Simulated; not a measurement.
## Preparing GaP (F-43m) as a host crystal

Before any defect goes in: GaP (F-43m) at rest, and how it screens a charge.

Main program and level: unnamed code; plane-wave PAW DFT, r2SCAN; relaxation of the host's cell and atoms; PAW set soft_1, in the first sound run; inputs show where later runs differ.

### 1. Set-up

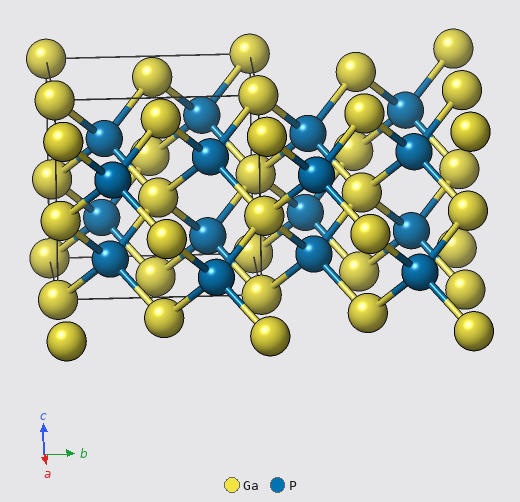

The starting structure, seen slightly off an axis (gallium yellow, phosphorus blue). 2×2×1 cells are drawn. This picture shows the conventional cell, with its axes. Bonds to atoms that aren't drawn are left out. Some periodic images of atoms are drawn too.

### 2. Host cell relaxation

Cell and atoms are relaxed together, until forces and stress fall under their thresholds.

cell/input.yaml reads:

```yaml
crystal:
  lattice:
    - [0.0, 2.7258125, 2.7258125]
    - [2.7258125, 0.0, 2.7258125]
    - [2.7258125, 2.7258125, 0.0]
  atoms:
    - { symbol: Ga, position: [0.0, 0.0, 0.0] }
    - { symbol: P, position: [0.75, 0.75, 0.75] }
basis:
  ecutwfc: 500
  xc_grid: 2
hamiltonian:
  xc: r2scan
  pseudopotentials: { kind: paw, paw: { folder: soft_1 } }
kpoints:
  mp_grid: { grid: [9, 9, 9] }
scf:
  occupations: { method: fixed }
  max_iter: 100
relax:
  f_tol: 0.005
  max_steps: 60
  cell: {}
output:
  forces: true
  stress: true
checkpoint:
  write: "../cell.run"
  compress: false
  write_wavefunctions: false
  write_every: 100000
```

Run with:

```sh
dft run input.yaml --threads 32 --pin off --max-ram 84787MiB --backend cuda --events-out ev --progress --plain --runs-dir out --max-vram 78GiB
```

Numbers of over 12 decimals in the logs are rounded to 6 here.

The program printed:

```text
[... repeated set-up lines and file paths are left out, and long positions are rounded to six places ...]
Engine: dft, aarch64-unknown-linux-gnu
Pseudopotentials: kind: paw
Pseudopotential: Ga, paw, valence charge 13, recommended cutoff 500 eV (meta_gga), soft_1/Ga.paw
Pseudopotential: P, paw, valence charge 5, recommended cutoff 500 eV (meta_gga), soft_1/P.paw
Functional definition: r2SCAN
  parameter k0 = 0.174
  parameter k1 = 0.065
  parameter a1 = 4.9479
  exchange = r2scan_x(k0 = k0, k1 = k1, a1 = a1)
  correlation = r2scan_c
device memory: the entry about to start is reckoned to put 1.1 GiB on a device that reports 169.3 GiB free (of which the cap on the GPU budget leaves the run 78.0 GiB)
GPU FFT provider: cuFFT
GPU libraries: cuBLAS 13.8.1, cuFFT 12.4.0, cuSOLVER 12.3.2
GPU matrix products: emulated (plane waves: as basis.precision tells), large ones in fixed point in workspaces of 1.00 GiB
Crystal: 2 atoms, lattice volume = 40.506 Å³
Basis set: ecut = 500 eV, 965 PW (Γ), exchange–correlation on 60×60×60 points (8 copies of the dense FFT grid, shifted against one another)
Bands: 13, of which v1, the nominal top of the filled ones, is band 9 counted from 1 (8 counted from 0)
Symmetry: 24 space group operations
Space group: F-43m (ITA 216), of the structure as read, at distance tolerance 3.4e-5 Å
k-points: 35 of 729 (time reversal used)
Non-local potential: Ga, projectors of the file, l = 0: 2, l = 1: 2, l = 2: 3, l = 3: 1
Non-local potential: P, projectors of the file, l = 0: 2, l = 1: 2, l = 2: 1
PAW form: soft (Blöchl's): semilocal exchange-correlation on the pseudo side does not see the compensation charge
PAW frozen core: Ga, regenerated for the run's functional (the file was generated under x = pbe(κ = 0.804, μ = 0.219515), c = pbe(β = 0.066725))
PAW frozen core: P, regenerated for the run's functional (the file was generated under x = pbe(κ = 0.804, μ = 0.219515), c = pbe(β = 0.066725))
PAW one-centre angular grid: Ga, 590 points (default); XC on 160 Gauss nodes
PAW one-centre angular grid: P, 302 points (default); XC on 160 Gauss nodes
Initial density: superposition of atomic densities (chi_scale 0.1, normalization cell, long waves kept (reshape's long-wave potential 0.00 eV rms))
Initial wavefunctions: pseudopotential atomic-orbital guess
GPU buffer pool allocated for 27000 grid points (all kernels)
GPU transforms: local potential and band sums: pruned to the plane-wave sphere, on 30×30×30
Functional: x = r2scan, c = r2scan; τ floored in thin density (d = 2e-4 eV/Å³)
SCF iter   1: F=—  HF=-4550.487017 eV  |Δ(HF+E_count)|=         —  Δρ=5.00e-2  dr2=6.68e-1  dr2_τ=1.70e-2  Hψ=2442
preconditioner: auto → none  [insulator: Δε(μ)=2.106 eV  Ē_g=16.230 eV  n_scr=14 (ndim 8)  ℏωp=24.8 eV  f_vac=0.000  ε∞_Penn≈3.3]
SCF iter   2: F=—  HF=-4550.468017 eV  |Δ(HF+E_count)|=   1.90e-2  Δρ=2.32e-2  dr2=1.07e-1  dr2_τ=8.48e-4  Hψ=844
SCF iter   3: F=—  HF=-4550.491845 eV  |Δ(HF+E_count)|=   2.38e-2  Δρ=5.32e-3  dr2=8.04e-3  dr2_τ=4.21e-4  Hψ=537
SCF iter   4: F=—  HF=-4550.491161 eV  |Δ(HF+E_count)|=   6.84e-4  Δρ=8.18e-4  dr2=1.40e-4  dr2_τ=1.82e-6  Hψ=659
SCF iter   5: F=—  HF=-4550.491098 eV  |Δ(HF+E_count)|=   6.26e-5  Δρ=1.88e-4  dr2=1.48e-5  dr2_τ=2.49e-7  Hψ=846
SCF iter   6: F=—  HF=-4550.491118 eV  |Δ(HF+E_count)|=   2.00e-5  Δρ=7.10e-5  dr2=2.52e-6  dr2_τ=1.21e-8  Hψ=763
SCF iter   7: F=-4550.491117 eV  HF=-4550.491117 eV  |Δ(HF+E_count)|=   8.38e-7  Δρ=1.23e-5  dr2=9.19e-8  dr2_τ=3.05e-10  Hψ=2129
SCF 1 converged in 7 iterations: F = -4550.491117 eV  dr2 = 9.19e-8
  greatest PAW one-centre occupation: 0.993 electrons in one spin orbital (limit 2), on the Ga atom at site 0 (counted from 0), in its partial waves of l = 2
relax step   1: F+E_penalty+E_count = -4550.49111727 eV  Δ(F+E_penalty+E_count) = +0.000e0 eV  max|allowed force component| = 1.295e-16 eV/Å  Δτ_max = 0.0000 Å  P = +0.006 GPa  Ω = 40.506 Å³  (7 SCF iters, dr2 threshold 1.00e-7 eV, accepted)
Initial density: handed on by an earlier stage of this run
Initial wavefunctions: pseudopotential atomic-orbital guess (no wavefunctions were taken with the density)
iter 1 solved again at ethr=1.41e-6 eV; its pass at ethr=3.10e-3 eV (dr2=2.55e-4 eV) is discarded
SCF iter   1: F=—  HF=-4550.491092 eV  |Δ(HF+E_count)|=         —  Δρ=1.19e-5  dr2=7.43e-8  dr2_τ=3.16e-10  Hψ=3638
eigensolver tolerance schedule: the retry pair's looser diagonalisation over-reported the residual by 3426.52 of it (diagonalisation noise at an unbounded share of the residual, at the tolerance the schedule requests for it); [...]
SCF iter   2: F=—  HF=-4550.491117 eV  |Δ(HF+E_count)|=   2.52e-5  Δρ=8.08e-6  dr2=9.52e-9  dr2_τ=3.52e-10  Hψ=1081
SCF iter   3: F=—  HF=-4550.491117 eV  |Δ(HF+E_count)|=  5.09e-11  Δρ=3.35e-6  dr2=1.77e-9  dr2_τ=4.58e-11  Hψ=649
SCF iter   4: F=—  HF=-4550.491117 eV  |Δ(HF+E_count)|=   2.26e-9  Δρ=1.16e-6  dr2=2.18e-10  dr2_τ=2.80e-12  Hψ=774
SCF iter   5: F=-4550.491117 eV  HF=-4550.491117 eV  |Δ(HF+E_count)|=  8.73e-11  Δρ=1.70e-7  dr2=4.49e-12  dr2_τ=9.94e-14  Hψ=3588
SCF 2 converged in 5 iterations: F = -4550.491117 eV  dr2 = 4.49e-12
relax step   2: F+E_penalty+E_count = -4550.49111736 eV  Δ(F+E_penalty+E_count) = -8.316e-8 eV  max|allowed force component| = 1.295e-16 eV/Å  Δτ_max = 0.0000 Å  P = +0.006 GPa  Ω = 40.506 Å³  stress off target by 6.22e-3 GPa  SCF on the basis re-selected at this cell (its energy is not comparable with the rows above)  (5 SCF iters)
basis re-selected at this cell: Δ(F+E_penalty+E_count) = -8.316e-8 eV, ΔP = +0.000 GPa vs the last step (what re-selecting the basis moved, of the pressure what is left beyond the Pulay correction that the steps carried, after the strain that the cell walked [...]
SCF converged after 5 iterations
Free energy (F): -4550.491117 eV
Harris-Foulkes:  -4550.491117 eV  (|F-HF|=1.82e-12)
Internal energy: -4550.491117 eV  (E = F + TS)
E sigma→0 (E₀):  -4550.491117 eV
Fermi energy:    6.875439 eV
--- Per-component energies (eV) ---
  E_band       = -67.879847
  E_kinetic    = 180.066707
  E_local      = -1678.140361  (includes V_loc(G=0)·N_el)
  E_nonlocal   = -59.009173
  E_hartree    = 1018.548268
  E_xc         = -125.718703
  E_vxc        = -123.117283  (∫ρ·V_xc dr)
  E_paw        = -2573.119914  (= ΣΔE_a)
  E_vpaw       = -430.670609  (= ΣTr[D̂ρ^β])
  E_aug_tail   = 0.000030  (compensation charges beyond the density's cutoff)
  E_vtau       = 5.894370  (kinetic-family band-sum trace: ∫τ·v_τ [+ j·A + Jᵃ·Aᵃ] dr)
  E_ewald      = -1312.374066
  E_core_change = -0.743908  (= ΣΔE_core)
  E_smearing   = -0.000000  (= −TS)
  E_closure    = -0.000000  (closes the sum)
  Σ components = -4550.491117   (vs F -4550.491117, Δ=0.00e0)
--- Forces (eV/Å), atoms counted from 1 ---
  atom   1  Ga     0.00000000    -0.00000000    -0.00000000
  atom   2  P      0.00000000     0.00000000     0.00000000
  max |Σ_I F_I| component: 3.33e-16 eV/Å
--- Stress (GPa, compression-positive) ---
        0.006220       0.000000      -0.000000
        0.000000       0.006220       0.000000
       -0.000000       0.000000       0.006220
  P = ⅓ Tr σ = 0.0062 GPa (0.062 kbar)
--- Band table (eV; the first three rows and the last of 35) ---
  k-point 0: bands = ["-8.0976", "-8.0976", "-8.0976", "-7.9858", [... 5 left out ...] "9.2367", "11.0498", "11.0498", "11.0498"]
  k-point 1: bands = ["-8.1109", "-8.0936", "-8.0936", "-7.9859", [... 5 left out ...] "9.7575", "11.3487", "11.3487", "11.5605"]
  [... further k-points left out ...]
--- Relaxed structure (1 steps of the walk, 1 accepted, 1 SCFs on fresh bases) ---
  F+E_penalty+E_count = -4550.49111736 eV   max|allowed force component| = 1.295e-16 eV/Å   (the final SCF, on the basis selected at the relaxed cell)
  cell:  # Å, volume = 40.5059 Å³
    - [0.0, 2.7258125, 2.7258125]
    - [2.7258125, 0.0, 2.7258125]
    - [2.7258125, 2.7258125, 0.0]
  atoms:
    - { symbol: Ga, position: [0.0, 0.0, 0.0] }
    - { symbol: P, position: [0.75, 0.75, 0.75] }
```

The job ended after 2.2 s (1 × NVIDIA GB200 with 32 threads of Arm Neoverse V2, shared host; peak memory 1.1 GiB; 5.7 s of CPU time).

Little changed from the start: no atom moved by 0.005 Å and no cell edge by 0.1 %.

Numbers from this step:

```yaml
pressure: 0.006220 GPa
```

### 3. Dielectric tensors of the host

The response to a uniform electric field gives the electronic dielectric tensor.

This step: plane-wave PAW DFPT, PBEsol; dielectric tensors, Born charges and zone-centre modes of the host; PAW set soft_1.

eps/input.yaml reads:

```yaml
crystal:
  lattice:
    - [0.0, 2.7258125, 2.7258125]
    - [2.7258125, 0.0, 2.7258125]
    - [2.7258125, 2.7258125, 0.0]
  atoms:
    - { symbol: Ga, position: [0.0, 0.0, 0.0] }
    - { symbol: P, position: [0.75, 0.75, 0.75] }
basis:
  ecutwfc: 420
hamiltonian:
  xc: pbesol
  pseudopotentials: { kind: paw, paw: { folder: soft_1 }, xc_functional: pbe }
kpoints:
  mp_grid: { grid: [8, 8, 8] }
scf:
  occupations: { method: fixed }
  max_iter: 100
phonons:
  method: dfpt
  dielectric: true
  rigid_motions: translations
```

The program printed:

```text
[...]
GPU FFT provider: cuFFT
GPU libraries: cuBLAS 13.8.1, cuFFT 12.4.0, cuSOLVER 12.3.2
[...]
Crystal: 2 atoms, lattice volume = 40.506 Å³
Basis set: ecut = 420 eV, 749 PW (Γ), exchange–correlation on 54×54×54 points (8 copies of the dense FFT grid, shifted against one another)
Bands: 13, of which v1, the nominal top of the filled ones, is band 9 counted from 1 (8 counted from 0)
Symmetry: 24 space group operations
k-points: 95 of 512 (irreducible under 4 space group operations, time reversal used)
[...]
GPU buffer pool allocated for 19683 grid points (all kernels)
[...]
SCF iter   1: F=—  HF=-4484.212438 eV  |Δ(HF+E_count)|=         —  Δρ=4.46e-2  dr2=6.19e-1  Hψ=6684
[...]
SCF iter   8: F=-4484.058270 eV  HF=-4484.058270 eV  |Δ(HF+E_count)|=   2.79e-9  Δρ=2.56e-7  dr2=1.70e-11  Hψ=11144
SCF 1 converged in 8 iterations: F = -4484.058270 eV  dr2 = 1.70e-11
[...]
the response reads at least the filled bands of the reference SCF and the lowest empty band at each k-point, and that SCF's band table does not vouch for those bands. The notice of the band table in this run's record says why
DFPT response loops at Γ: preconditioner auto → none (the input reference at scf.mixing.eps_inf says where Resta's filter doesn't serve); β = 0.50; Broyden in place of MSR1
── the response to a field inside a basis, on 10×10×10 k-points: an SCF that follows is theirs, and a resumed run solves both again ──
Bands: 10, of which v1, the nominal top of the filled ones, is band 9 counted from 1 (8 counted from 0)
k-points: 110
[...]
Eigensolver: Dense (110 Hₖ)
SCF iter   1: F=—  HF=-4484.060196 eV  |Δ(HF+E_count)|=         —  Δρ=1.60e-4  dr2=9.31e-6
[...]
SCF iter   4: F=-4484.060193 eV  HF=-4484.060193 eV  |Δ(HF+E_count)|=   6.38e-8  Δρ=7.84e-6  dr2=2.19e-8
SCF 1 converged in 4 iterations: F = -4484.060193 eV  dr2 = 2.19e-8
[...]
WARN: field response: ε∞ stands inside a basis, on 10×10×10 points; [...]
SCF converged after 8 iterations
Free energy (F): -4484.058270 eV
[...]
Internal energy: -4484.058270 eV  (E = F + TS)
E sigma→0 (E₀):  -4484.058270 eV
Fermi energy:    6.973867 eV
[...]
--- Band table (eV; the first three rows and the last of 95) ---
[...]
[... further k-points left out ...]
--- Phonons (Γ-DFPT): 2 representative perturbations + reference, on 95 of 512 k-points (Σ response iterations 12) ---
  k mesh reduced under 4 symmetry operations, with k and −k counted as one. Each operation leaves every solved perturbation unchanged. A smaller set is not considered because the run solves the response to a homogeneous field
  ASR residual: 2.452e-4 → 0.000e0 eV/Å²; symmetrization residual: 9.352e-7 eV/Å²
  ASR residual per site (eV/Å²): 2.45e-4 9.22e-5
  Γ frequencies (cm⁻¹): 0.00 0.00 0.00 354.06 354.06 354.06
  ε∞ (high-frequency dielectric tensor):
       10.681431     0.000000    -0.000000
        0.000000    10.681431     0.000000
       -0.000000     0.000000    10.681431
  ε⁰ (static dielectric tensor: ions relaxed, cell fixed):
       12.715333     0.000000     0.000000
        0.000000    12.715333     0.000000
        0.000000     0.000000    12.715333
  ε⁰ − ε∞ (ionic part):
        2.033902    -0.000000     0.000000
       -0.000000     2.033902    -0.000000
        0.000000    -0.000000     2.033902
  softest optical mode at Γ: 354.06 cm⁻¹; the repairs (sum rule, projections) moved no ω² at Γ by more than (1.00 cm⁻¹)²
  Born effective charges Z* (e; rows j = field, columns β = displacement):
    site 0:
         2.12159   -0.00000    0.00000
         0.00000    2.12159    0.00000
         0.00000    0.00000    2.12159
    site 1:
        -2.12159    0.00000   -0.00000
        -0.00000   -2.12159   -0.00000
        -0.00000   -0.00000   -2.12159
  Z* charge neutrality: 1.565e-4 e pre-enforcement
  solved inside a basis spanned on kpoints, on 10×10×10 k-points transformed towards the longest dipole: ε∞ is read to err by 2.9e-2, Z* by 1.4e-2 e (field_mesh: kpoints solves on kpoints); Z* is corrected for what the basis lacks
  optical modes at Γ without the LO–TO term, one row a degenerate level:
      ω (cm⁻¹)  modes    IR ((D/Å)²/amu)
        354.06      3            14.5262
  optical modes at Γ + LO–TO along q̂ = [1.0000, 0.0000, 0.0000]:
      ω (cm⁻¹)  modes    IR ((D/Å)²/amu)
        354.06      2             9.6842
        386.30      1             4.8421
  optical modes at Γ + LO–TO along q̂ = [0.0000, 1.0000, 0.0000]:
      ω (cm⁻¹)  modes    IR ((D/Å)²/amu)
        354.06      2             9.6842
        386.30      1             4.8421
  optical modes at Γ + LO–TO along q̂ = [0.0000, 0.0000, 1.0000]:
      ω (cm⁻¹)  modes    IR ((D/Å)²/amu)
        354.06      2             9.6842
        386.30      1             4.8421
```

It took 7.7 s on 1 × NVIDIA GB200 with 32 threads; peak memory 1.5 GiB; 68 s of CPU time.

The column dr2 measures how far the density is from self-consistency, as an energy; F and HF (Harris–Foulkes) agree once it is small.

Electronic dielectric tensor:

```
10.68  0.00  0.00
 0.00 10.68  0.00
 0.00  0.00 10.68
```

Static dielectric tensor:

```
12.72  0.00  0.00
 0.00 12.72  0.00
 0.00  0.00 12.72
```

The electronic dielectric tensor is isotropic, 10.68. The static dielectric tensor is isotropic, 12.72.

### 4. Host on a dense mesh

This step: plane-wave PAW DFT, r2SCAN; single point of the defect-free host, a test of the k-point sampling; PAW set soft_1.

dense/input.yaml reads:

```yaml
crystal:
  lattice:
    - [0.0, 2.7258125, 2.7258125]
    - [2.7258125, 0.0, 2.7258125]
    - [2.7258125, 2.7258125, 0.0]
  atoms:
    - { symbol: Ga, position: [0.0, 0.0, 0.0] }
    - { symbol: P, position: [0.75, 0.75, 0.75] }
basis:
  ecutwfc: 500
  xc_grid: 2
hamiltonian:
  xc: r2scan
  pseudopotentials: { kind: paw, paw: { folder: soft_1 } }
kpoints:
  mp_grid: { grid: [9, 9, 9] }
scf:
  occupations: { method: fermi_dirac, width: 0.01 }
  max_iter: 100
  lower_state_search: "off"
checkpoint:
  write: "../dense.run"
  compress: false
  write_wavefunctions: false
  write_every: 100000
```

The program printed:

```text
[...]
GPU FFT provider: cuFFT
GPU libraries: cuBLAS 13.8.1, cuFFT 12.4.0, cuSOLVER 12.3.2
[...]
Crystal: 2 atoms, lattice volume = 40.506 Å³
Basis set: ecut = 500 eV, 965 PW (Γ), exchange–correlation on 60×60×60 points (8 copies of the dense FFT grid, shifted against one another)
Bands: 13, of which v1, the nominal top of the filled ones, is band 9 counted from 1 (8 counted from 0)
Symmetry: 24 space group operations
[...]
k-points: 35 of 729 (time reversal used)
[...]
GPU buffer pool allocated for 27000 grid points (all kernels)
[...]
SCF iter   1: F=-4550.404312 eV  HF=-4550.486929 eV  |Δ(HF+E_count)|=         —  Δρ=5.00e-2  dr2=6.68e-1  dr2_τ=1.70e-2  Hψ=3359
[...]
SCF iter   8: F=-4550.491117 eV  HF=-4550.491117 eV  |Δ(HF+E_count)|=   4.21e-8  Δρ=1.35e-6  dr2=1.19e-9  dr2_τ=5.69e-12  Hψ=1060
SCF 1 converged in 8 iterations: F = -4550.491117 eV  dr2 = 1.19e-9
[...]
SCF converged after 8 iterations
Free energy (F): -4550.491117 eV
[...]
Internal energy: -4550.491117 eV  (E = F + TS)
E sigma→0 (E₀):  -4550.491117 eV
Fermi energy:    7.798732 eV
[...]
```

Elapsed: 1.2 s, on 1 × NVIDIA GB200 with 32 threads; peak memory 1 GiB.

(Continued in part 2 of 2.)

[Logs are printed without paths, hosts, clocks, repeated set-up lines and the standing remarks that a program may print on its own settings, such as how far it seeks lower states.]

[Hosts, paths, dates, database ids (printed as entryN), source tags and the programs' standing remarks are cut or masked in the printed files.]

[Runs of the host that timed out are not shown.]

[For some hosts the program warned that the k-mesh of the response run may be too coarse for force constants and the static dielectric constant; such warnings are not always shown.]
